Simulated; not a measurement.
# Run report: CsH, field-gradient calculation

System: CsH (R-3m, 2 atoms in the cell).
Method: DFT, PBE, PAW with the program's default frozen-core files, scalar-relativistic, no spin polarisation.

The structure derives from an entry of the Crystallography Open Database. It belongs to a series of runs on one base structure; here: equal xy, yz and zx shear strains of +2 %, PAW files.

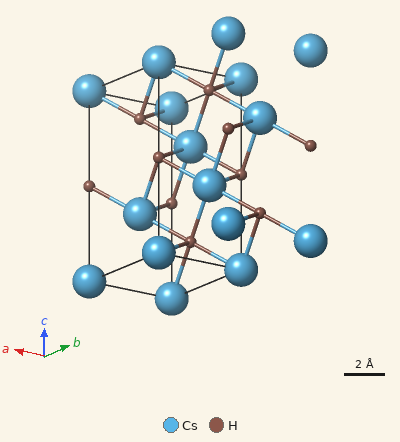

The structure (ball-and-stick view of the cell 3 times as large as that of the calculation, set on its symmetry axes, repeated 1 × 2 × 1, seen at an oblique angle). An atom can appear more than once, as a periodic image. Near neighbours in the periodic cell (some may lie outside the picture): Cs has 6 H at 3.19 Å; H has 6 Cs at 3.19 Å.

### Input file
```yaml
crystal:
  lattice:
    - [0.06376, 3.21988, 3.21988]
    - [3.21988, 0.06376, 3.21988]
    - [3.21988, 3.21988, 0.06376]
  atoms:
    - { symbol: Cs, position: [0.0, 0.0, 0.0] }
    - { symbol: H, position: [0.5, 0.5, 0.5] }
kpoints:
  mp_grid: { grid: [8, 8, 8] }
scf:
  occupations: { method: fermi_dirac, width: 0.03 }
hamiltonian:
  xc: pbe
  pseudopotentials: { kind: paw }
output:
  forces: true
  stress: true
  eigenvalues: true
  efg: { contact_densities: true }
```

Machine: 1 thread of Arm Neoverse V1, 24 GiB of memory available, shared host.

Run as:
```bash
dft run input.yaml --threads 1 --pin off --max-ram 2048MiB --backend cpu --events-out ev --progress --plain --runs-dir out
```

### The program's output
```
Cs: output.efg is read without spin–orbit coupling, which moves field gradients at and beside such atoms by some per cent and up to a factor of two; PAW files take it under magnetization.noncollinear and magnetization.spin_orbit
Engine: dft, aarch64-unknown-linux-gnu
Pseudopotentials: kind: paw
Pseudopotential: Cs, paw, valence charge 9, recommended cutoff 420 eV (normal), Cs.paw
Pseudopotential: H, paw, valence charge 1, recommended cutoff 420 eV (normal), H.paw
Functional definition: PBE
  parameter kappa = 0.804
  parameter beta = 0.06672455060314922
  exchange = pbe_x(kappa = kappa, mu = beta*pi^2/3)
  correlation = pbe_c(beta = beta)
Crystal: 2 atoms, lattice volume = 64.782 Å³
Basis set: ecut = 420 eV, 1267 PW (Γ), exchange–correlation on 64×64×64 points (8 copies of the dense FFT grid, shifted against one another)
Bands: 9, of which v1, the nominal top of the filled ones, is band 5 counted from 1 (4 counted from 0)
Symmetry: 12 space group operations
Space group: R-3m (ITA 166), of the structure as read, at distance tolerance 4.0e-5 Å
k-points: 65 of 512
Non-local potential: Cs, projectors of the file, l = 0: 3, l = 1: 2, l = 2: 2, l = 3: 2
Non-local potential: H, projectors of the file, l = 0: 2, l = 1: 1
PAW form: soft (Blöchl's): semilocal exchange-correlation on the pseudo side does not see the compensation charge
PAW one-centre angular grid: Cs, 194 points (default); XC on 64 Gauss nodes
PAW one-centre angular grid: H, 110 points (default); XC on 64 Gauss nodes
Initial density: superposition of atomic densities (neutral atoms: chi_scale 0, normalization atom), corrected by the library's trained network
Initial wavefunctions: pseudopotential atomic-orbital guess
Functional: x = pbe(κ = 0.804, μ = 0.2195149727645171), c = pbe(β = 0.06672455060314922)
SCF iter   1: F=—  HF=-5686.954199 eV  |F-HF|=—  |Δ(HF+E_count)|=         —  Δρ=4.21e-4  dr2=1.78e-4  ethr=1.77e-3  ⟨swp⟩=6.6  Hψ=5004  notcnv=0
preconditioner: auto → none  [insulator: Δε(μ)=2.312 eV  Ē_g=11.467 eV  σ=0.030 eV  W_gap=1.00  n_scr=14 (ndim 8)  ℏωp=13.0 eV  f_vac=0.019  D(μ)=0.00/eV (n_scr^D=0)  ε∞_Penn≈2.3]
SCF iter   2: F=—  HF=-5686.954500 eV  |F-HF|=—  |Δ(HF+E_count)|=   3.00e-4  Δρ=1.90e-4  dr2=1.76e-5  ethr=1.78e-6  ⟨swp⟩=2.1  Hψ=1394  notcnv=0
SCF iter   3: F=—  HF=-5686.954523 eV  |F-HF|=—  |Δ(HF+E_count)|=   2.32e-5  Δρ=9.32e-5  dr2=3.70e-6  ethr=1.76e-7  ⟨swp⟩=2.0  Hψ=686  notcnv=0
SCF iter   4: F=—  HF=-5686.954544 eV  |F-HF|=—  |Δ(HF+E_count)|=   2.13e-5  Δρ=2.53e-5  dr2=5.35e-7  ethr=3.70e-8  ⟨swp⟩=2.0  Hψ=872  notcnv=0
SCF iter   5: F=—  HF=-5686.954544 eV  |F-HF|=—  |Δ(HF+E_count)|=   1.06e-7  Δρ=1.61e-5  dr2=2.12e-7  ethr=5.35e-9  ⟨swp⟩=1.0  Hψ=585  notcnv=0
SCF iter   6: F=-5686.954544 eV  HF=-5686.954544 eV  |F-HF|=8.92e-9  |Δ(HF+E_count)|=   5.46e-8  Δρ=4.76e-6  dr2=1.93e-8  ethr=1.00e-9  ⟨swp⟩=4.7  Hψ=2524  notcnv=0
SCF 1 converged in 6 iterations: F = -5686.954544 eV  dr2 = 1.93e-8
  greatest PAW one-centre occupation: 0.926 electrons in one spin orbital (limit 2), on the Cs atom at site 0 (counted from 0), in its partial waves of l = 0
SCF converged after 6 iterations
Free energy (F): -5686.954544 eV
Harris-Foulkes:  -5686.954544 eV  (|F-HF|=8.92e-9)
Internal energy: -5686.954544 eV  (E = F + TS)
E sigma→0 (E₀):  -5686.954544 eV
Fermi energy:    4.448954 eV
--- Per-component energies (eV) ---
  E_band       = -60.418994
  E_kinetic    = 155.418006
  E_local      = -265.240866  (includes V_loc(G=0)·N_el)
  E_nonlocal   = 31.407233
  E_hartree    = 88.747098
  E_xc         = -183.467426
  E_vxc        = -138.256022  (∫ρ·V_xc dr)
  E_paw        = -5067.122707  (= ΣΔE_a)
  E_vpaw       = -21.238999  (= ΣTr[D̂ρ^β])
  E_aug_tail   = -0.001091  (compensation charges beyond the density's cutoff)
  E_ewald      = -446.694792
  E_smearing   = -0.000000  (= −TS)
  E_closure    = 0.000000  (closes the sum)
  Σ components = -5686.954544   (vs F -5686.954544, Δ=0.00e0)
--- Forces (eV/Å), atoms counted from 1 ---
  atom   1  Cs     0.00000000     0.00000000    -0.00000000
  atom   2  H      0.00000000    -0.00000000    -0.00000000
  max |Σ_I F_I| component: 5.26e-31 eV/Å
--- Stress (GPa, compression-positive) ---
        0.262165      -0.121209      -0.121209
       -0.121209       0.262165      -0.121209
       -0.121209      -0.121209       0.262165
  P = ⅓ Tr σ = 0.2622 GPa (2.622 kbar)
--- PAW observables at the nuclei: V_zz in 10²¹ V/m², potentials from the cell's mean, atoms counted from 1 ---
  atom   1  Cs V_zz =    -1.393914   η = 0.0000   by run symmetry: allowed
            electrostatic potential = -9371.673799 V   contact ρ = 1900610.546957 e/Å³
  atom   2  H  V_zz =    +0.003974   η = 0.0000   by run symmetry: allowed
            electrostatic potential = -42.048093 V   contact ρ = 2.572885 e/Å³
--- Band table (eV; the first three rows and the last of 65) ---
  k-point 0: bands = ["-18.1300", "-4.6086", "-4.5885", "-4.5885", "1.5950", "8.3336", "8.6067", "8.6067", "9.2030"]
  k-point 1: bands = ["-18.1184", "-4.7321", "-4.6193", "-4.6046", "1.8306", "8.0711", "8.4633", "8.7393", "9.0035"]
  k-point 2: bands = ["-18.0901", "-5.0445", "-4.6497", "-4.6431", "2.3944", "6.9654", "8.4132", "8.6730", "9.1714"]
  k-point 64: bands = ["-18.0615", "-5.3971", "-4.6670", "-4.6670", "3.2687", "5.5972", "8.1583", "8.1583", "10.5457"]
```

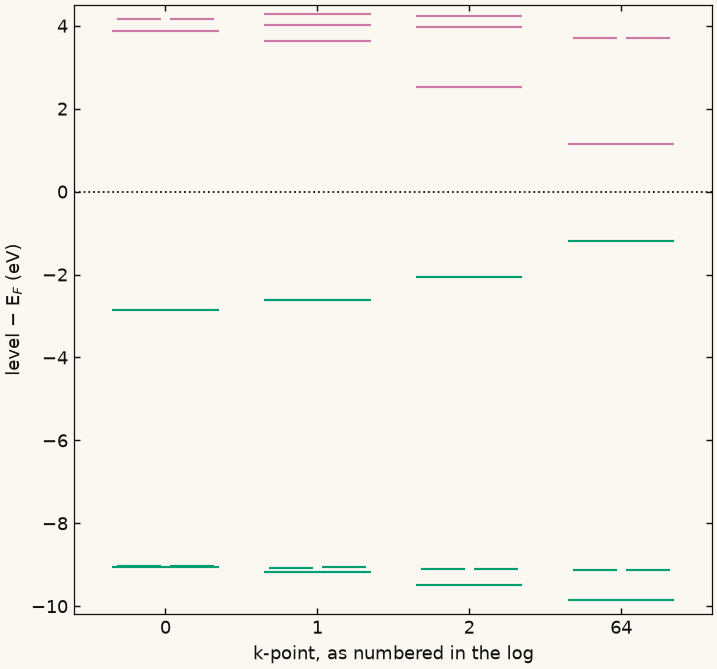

Kohn–Sham levels near the Fermi level (dotted) at the few k-points that the log prints; levels within 0.02 eV of each other stand side by side. Among these points the highest filled and lowest empty levels are 2.33 eV apart; the gap on the full mesh, 2.31 eV, has an edge at a point that isn't printed.

### Results in brief

```tsv
quantity	value
outcome	converged
space group (tolerance 0.01 Å)	R-3m (166)
electrons treated	10
free energy	−5686.9545 eV
Fermi energy	4.449 eV
gap on the k-point mesh	2.31 eV
pressure	0.26 GPa
field gradient V_zz (10²¹ V/m²)	Cs −1.39, H 0.0040
largest force (length of the vector)	under 0.001 eV/Å
wall time	4.4 s
peak memory	0.38 GiB
```

The program warns: the field gradients leave out spin–orbit coupling.
